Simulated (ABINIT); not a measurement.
## Barium (Im-3m): electron-phonon coupling

Aim: phonons of metallic Barium (Im-3m) and how strongly they couple to the electrons.

Method: DFT LDA, scalar-relativistic, plane waves, PseudoDojo norm-conserving pseudopotentials, in ABINIT 10.8.3.

The database entry behind the starting cell differs from later determinations by our own check (0.1 to 0.3 % short, probably kX units), so it need not match the best structure at ambient conditions.

### Step 1. Set-up

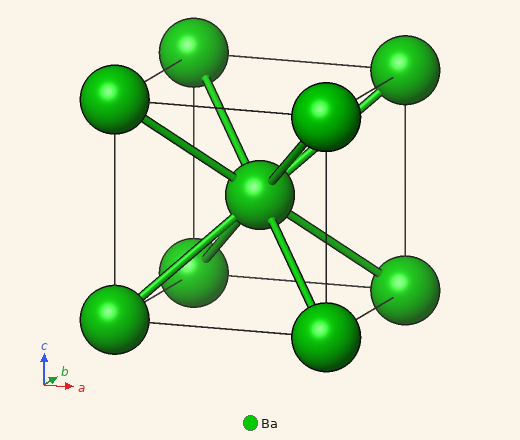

Start, viewed slightly off an axis; barium green. This picture shows the conventional cell, with its axes. Some periodic images of atoms are drawn too.

### Step 2. A first look

A first run with smearing and empty bands tells whether the crystal has a gap, which decides between fixed occupations and smearing later on.

Contents of probe.abi:

```
# ground state
tolvrs 1.0d-08
prtden 1
prtwf 1

# basis, mesh and filling
ecut 21.5
ngkpt 6 6 6
nshiftk 1
shiftk 0.0 0.0 0.0
istwfk *1
occopt 7
tsmear 0.005
nband 11
nstep 100
diemac 9.0
prtebands 0
prtgsr 0

# cell and atoms
acell 3*1.0 Angstrom
rprim 
    -2.5065 2.5065 2.5065
    2.5065 -2.5065 2.5065
    2.5065 2.5065 -2.5065
ntypat 1
znucl 56
natom 1
typat 1
xred 
    0.0 0.0 0.0
pp_dirpath "./pseudo"
pseudos "Ba.upf"
```

Command:

```sh
> OMP_NUM_THREADS=1 mpirun -n 4 abinit probe.abi > probe.log
```

Numbers of over 12 decimals in the logs are rounded to 6 here.

probe.abo, the main output file:

```text
[banners, grids, parts of the stress and lines that vanish by symmetry left out]
- input  file    -> probe.abi
- output file    -> probe.abo
- root for input  files -> probei
[...]
Symmetries : space group Im -3 m (#229); Bravais cI (body-center cubic)
[...]
mpw =        2038          nfft =       46656          nkpt =          16
[...]
== DATASET  1 ==================================================================
[...]
cutoff_energies: {ecut:  21.5, pawecutdg:  -1.0, }
[...]
ETOT  1  -28.161956067458    -2.816E+01 1.656E-02 1.999E-01
 ETOT  2  -28.167563346114    -5.607E-03 6.339E-04 3.819E-02
 ETOT  3  -28.167568160106    -4.814E-06 2.112E-04 2.760E-03
 ETOT  4  -28.167568437781    -2.777E-07 1.145E-04 2.795E-05
 ETOT  5  -28.167568444198    -6.417E-09 2.491E-05 5.822E-07
 ETOT  6  -28.167568444312    -1.142E-10 6.063E-05 1.106E-08
 ETOT  7  -28.167568444314    -1.801E-12 3.872E-06 2.989E-10
 At SCF step    7       vres2   =  2.99E-10 < tolvrs=  1.00E-08 =>converged.
[...]
sigma(1 1)=  4.01607067E-05  sigma(3 2)=  0.00000000E+00
  sigma(2 2)=  4.01607067E-05  sigma(3 1)=  0.00000000E+00
  sigma(3 3)=  4.01607067E-05  sigma(2 1)=  0.00000000E+00
[...]
convergence: {deltae: -1.801E-12, res2:  2.989E-10, residm:  3.872E-06, diffor: null, }
etotal    :  -2.81675684E+01
[...]
sigma(1 1)=  4.01607067E-05  sigma(3 2)=  0.00000000E+00
  sigma(2 2)=  4.01607067E-05  sigma(3 1)=  0.00000000E+00
  sigma(3 3)=  4.01607067E-05  sigma(2 1)=  0.00000000E+00
[...]
- sigma(1 1)=  1.18156878E+00  sigma(3 2)=  0.00000000E+00
- sigma(2 2)=  1.18156878E+00  sigma(3 1)=  0.00000000E+00
- sigma(3 3)=  1.18156878E+00  sigma(2 1)=  0.00000000E+00
[...]
fcart     -0.0000000000E+00 -0.0000000000E+00 -0.0000000000E+00
           strten      4.0160706699E-05  4.0160706699E-05  4.0160706699E-05
================================================================================

[key lines of the parts left out:]
pressure_GPa:  -1.1816E+00
```

Elapsed: 3.7 s, on 4 MPI ranks of Intel Xeon Platinum 8559C (Emerald Rapids), shared host; 14 s of CPU time.

This step gave:

- volume per atom: 62.99 Å³
- pressure: -1.182 GPa
- gap on the k-mesh: 0 eV

No gap opens on this mesh, so smearing is kept; the printed pressure holds the stress of the finite basis too.

### Step 3. Relaxing the cell and atoms

The harmonic expansion needs vanishing forces, and a free crystal bears no stress, so cell and atoms are brought to rest. Stress is more sensitive to the basis than forces are: the last 3 Ha under the cutoff are smoothed with ecutsm, and the cutoff is raised above that of the later runs.

Contents of relax.abi:

```
# relaxation
ionmov 2
optcell 2
dilatmx 1.08
ntime 40
tolmxf 1.0d-05
tolvrs 1.0d-14
prtwf 0
prtden 0
chksymtnons 0

# basis, mesh and filling
ecut 28.0
ecutsm 3.0
ngkpt 8 8 8
nshiftk 1
shiftk 0.0 0.0 0.0
istwfk *1
occopt 7
tsmear 0.01
nband 11
nstep 100
diemac 1000000.0
prtebands 0
prtgsr 0

# cell and atoms
acell 3*1.0 Angstrom
rprim 
    -2.5065 2.5065 2.5065
    2.5065 -2.5065 2.5065
    2.5065 2.5065 -2.5065
ntypat 1
znucl 56
natom 1
typat 1
xred 
    0.0 0.0 0.0
pp_dirpath "./pseudo"
pseudos "Ba.upf"
```

Command:

```sh
> OMP_NUM_THREADS=1 mpirun -n 4 abinit relax.abi > relax.log
```

relax.abo, the main output file:

```text
[banners, grids, parts of the stress and lines that vanish by symmetry left out]
- input  file    -> relax.abi
- output file    -> relax.abo
- root for input  files -> relaxi
[...]
Symmetries : space group Im -3 m (#229); Bravais cI (body-center cubic)
[...]
mpw =        3812          nfft =       91125          nkpt =          29
[...]
== DATASET  1 ==================================================================
[...]
cutoff_energies: {ecut:  28.0, pawecutdg:  -1.0, }
[...]
ETOT  1  -28.161640072060    -2.816E+01 3.743E-02 3.587E-01
 ETOT  2  -28.168551369912    -6.911E-03 2.451E-03 6.134E-02
 ETOT  3  -28.168554809138    -3.439E-06 5.408E-04 5.840E-03
 ETOT  4  -28.168555099096    -2.900E-07 1.833E-04 4.922E-05
 ETOT  5  -28.168555103394    -4.298E-09 9.628E-05 1.775E-06
[...]
At SCF step   10       vres2   =  3.00E-17 < tolvrs=  1.00E-14 =>converged.
[...]
sigma(1 1)=  4.25271940E-05  sigma(3 2)=  0.00000000E+00
  sigma(2 2)=  4.25271940E-05  sigma(3 1)=  0.00000000E+00
  sigma(3 3)=  4.25271940E-05  sigma(2 1)=  0.00000000E+00
[...]
convergence: {deltae:  1.140E-12, res2:  2.999E-17, residm:  5.308E-06, diffor: null, }
etotal    :  -2.81685551E+01
[...]
ETOT  1  -28.168611111938    -2.817E+01 4.859E-04 1.888E-01
[...]
At SCF step    9       vres2   =  7.88E-17 < tolvrs=  1.00E-14 =>converged.
[...]
sigma(1 1)=  4.16776296E-05  sigma(3 2)=  0.00000000E+00
  sigma(2 2)=  4.16776296E-05  sigma(3 1)=  0.00000000E+00
  sigma(3 3)=  4.16776296E-05  sigma(2 1)=  0.00000000E+00
[...]
convergence: {deltae:  7.212E-13, res2:  7.881E-17, residm:  4.781E-09, diffor: null, }
etotal    :  -2.81686235E+01
[...]
ETOT  1  -28.151724008127    -2.815E+01 4.364E-01 2.773E+02
[...]
At SCF step   10       vres2   =  9.63E-17 < tolvrs=  1.00E-14 =>converged.
[...]
sigma(1 1)= -5.87462033E-06  sigma(3 2)=  0.00000000E+00
  sigma(2 2)= -5.87462033E-06  sigma(3 1)=  0.00000000E+00
  sigma(3 3)= -5.87462033E-06  sigma(2 1)=  0.00000000E+00
[...]
convergence: {deltae: -1.467E-12, res2:  9.630E-17, residm:  2.728E-07, diffor: null, }
etotal    :  -2.81699225E+01
[...]
ETOT  1  -28.169732628058    -2.817E+01 4.999E-06 3.319E+00
[...]
At SCF step    9       vres2   =  3.05E-16 < tolvrs=  1.00E-14 =>converged.
[...]
sigma(1 1)=  5.26670038E-07  sigma(3 2)=  0.00000000E+00
  sigma(2 2)=  5.26670038E-07  sigma(3 1)=  0.00000000E+00
  sigma(3 3)=  5.26670038E-07  sigma(2 1)=  0.00000000E+00
[...]
convergence: {deltae:  3.908E-14, res2:  3.050E-16, residm:  8.954E-09, diffor: null, }
etotal    :  -2.81699395E+01
[...]
ETOT  1  -28.169938190863    -2.817E+01 3.797E-08 2.312E-02
[...]
ETOT  7  -28.169939637935    -3.126E-13 5.609E-10 6.885E-14
 ETOT  8  -28.169939637936    -5.542E-13 8.332E-11 4.401E-16
 At SCF step    8       vres2   =  4.40E-16 < tolvrs=  1.00E-14 =>converged.
[...]
sigma(1 1)=  4.73787545E-09  sigma(3 2)=  0.00000000E+00
  sigma(2 2)=  4.73787545E-09  sigma(3 1)=  0.00000000E+00
  sigma(3 3)=  4.73787545E-09  sigma(2 1)=  0.00000000E+00
[...]
convergence: {deltae: -5.542E-13, res2:  4.401E-16, residm:  8.332E-11, diffor: null, }
etotal    :  -2.81699396E+01
[...]
At Broyd/MD step   5, gradients are converged :
[...]
sigma(1 1)=  4.73787545E-09  sigma(3 2)=  0.00000000E+00
  sigma(2 2)=  4.73787545E-09  sigma(3 1)=  0.00000000E+00
  sigma(3 3)=  4.73787545E-09  sigma(2 1)=  0.00000000E+00
[...]
- sigma(1 1)=  1.39393108E-04  sigma(3 2)=  0.00000000E+00
- sigma(2 2)=  1.39393108E-04  sigma(3 1)=  0.00000000E+00
- sigma(3 3)=  1.39393108E-04  sigma(2 1)=  0.00000000E+00
[...]
fcart     -0.0000000000E+00 -0.0000000000E+00 -0.0000000000E+00
           strten      4.7378754524E-09  4.7378754520E-09  4.7378754524E-09
================================================================================

[key lines of the parts left out:]
pressure_GPa:  -1.3939E-04
Total energy (etotal) [Ha]= -2.81699396379357E+01
```

Wall time 45 s (4 MPI ranks).

Relaxation path:

```
step  energy less that of the first step (eV)  largest force (eV/Å)  volume (Å³)
   1                                   0.0000                0.0000        62.99
   2                                  -0.0019                0.0000        62.75
   3                                  -0.0372                0.0000        53.36
   4                                  -0.0377                0.0000        54.32
   5                                  -0.0377                0.0000        54.24
```

```
conventional cell, symmetrised  before  after   change
                         a (Å)   5.013  4.769   -4.9 %
                         b (Å)   5.013  4.769   -4.9 %
                         c (Å)   5.013  4.769   -4.9 %
              volume (Å³/atom)   62.99  54.24  -13.9 %
```

The relaxed structure:

```xyz
1
Lattice="-2.3846 2.3846 2.3846 2.3846 -2.3846 2.3846 2.3846 2.3846 -2.3846" Properties=species:S:1:pos:R:3 pbc="T T T"
Ba    0.0000    0.0000    0.0000
```

This step gave:

```yaml
volume_per_atom: 54.24 Å³
pressure: -1.39e-4 GPa
```

The volume changes by -13.9 % in this run and stands -13.9 % from the first cell.

### Step 4. Ground state

The response is built on these wavefunctions, so the potential is converged far more tightly than an energy would need. Smearing stays on, as the first look found no gap above 0.3 eV.

Contents of gs.abi:

```
# ground state
tolvrs 1.0d-16
prtden 1
prtwf 1

# basis, mesh and filling
ecut 21.5
ngkpt 8 8 8
nshiftk 1
shiftk 0.0 0.0 0.0
istwfk *1
occopt 7
tsmear 0.01
nband 11
nstep 100
diemac 1000000.0
prtebands 0
prtgsr 0

# cell and atoms
acell 3*1.0 Angstrom
rprim 
    -2.384610702 2.384610702 2.384610702
    2.384610702 -2.384610702 2.384610702
    2.384610702 2.384610702 -2.384610702
ntypat 1
znucl 56
natom 1
typat 1
xred 
    0.0 0.0 0.0
pp_dirpath "./pseudo"
pseudos "Ba.upf"
```

Command:

```sh
> OMP_NUM_THREADS=1 mpirun -n 4 abinit gs.abi > gs.log
```

gs.abo, the main output file:

```text
[banners, grids, parts of the stress and lines that vanish by symmetry left out]
- input  file    -> gs.abi
- output file    -> gs.abo
- root for input  files -> gsi
[...]
Symmetries : space group Im -3 m (#229); Bravais cI (body-center cubic)
[...]
mpw =        1764          nfft =       46656          nkpt =          29
[...]
== DATASET  1 ==================================================================
[...]
cutoff_energies: {ecut:  21.5, pawecutdg:  -1.0, }
[...]
ETOT  1  -28.163982706189    -2.816E+01 1.788E-02 4.457E-01
 ETOT  2  -28.169922220046    -5.940E-03 1.672E-03 1.688E-02
 ETOT  3  -28.169924476034    -2.256E-06 3.830E-04 1.196E-03
 ETOT  4  -28.169924590221    -1.142E-07 1.440E-04 1.200E-05
 ETOT  5  -28.169924592223    -2.001E-09 5.364E-05 4.072E-07
[...]
ETOT  9  -28.169924592285    -3.482E-13 3.211E-06 1.358E-15
 ETOT 10  -28.169924592285     4.476E-13 6.523E-06 1.559E-18
 At SCF step   10       vres2   =  1.56E-18 < tolvrs=  1.00E-16 =>converged.
[...]
sigma(1 1)=  3.48680014E-07  sigma(3 2)=  0.00000000E+00
  sigma(2 2)=  3.48680014E-07  sigma(3 1)=  0.00000000E+00
  sigma(3 3)=  3.48680014E-07  sigma(2 1)=  0.00000000E+00
[...]
convergence: {deltae:  4.476E-13, res2:  1.559E-18, residm:  6.523E-06, diffor: null, }
etotal    :  -2.81699246E+01
[...]
sigma(1 1)=  3.48680014E-07  sigma(3 2)=  0.00000000E+00
  sigma(2 2)=  3.48680014E-07  sigma(3 1)=  0.00000000E+00
  sigma(3 3)=  3.48680014E-07  sigma(2 1)=  0.00000000E+00
[...]
- sigma(1 1)=  1.02585202E-02  sigma(3 2)=  0.00000000E+00
- sigma(2 2)=  1.02585202E-02  sigma(3 1)=  0.00000000E+00
- sigma(3 3)=  1.02585202E-02  sigma(2 1)=  0.00000000E+00
[...]
fcart     -0.0000000000E+00 -0.0000000000E+00 -0.0000000000E+00
           strten      3.4868001445E-07  3.4868001445E-07  3.4868001445E-07
================================================================================

[key lines of the parts left out:]
pressure_GPa:  -1.0259E-02
```

Run time: 5.9 s. Hardware: 4 MPI ranks.

Read from the output:

| Item | Value |
| --- | --- |
| pressure | -0.01026 GPa |

The cell stands at -0.010 GPa, close enough for phonons.

(Continued in part 2 of 5.)

[Host names and launcher messages were left out of these logs when they were recorded.]

[Logs are printed without paths, hosts, clocks, repeated set-up lines and the standing remarks that a program may print on its own settings, such as how far it seeks lower states.]

[Hosts, paths, dates, database ids (printed as entryN), source tags and the programs' standing remarks are cut or masked in the printed files.]
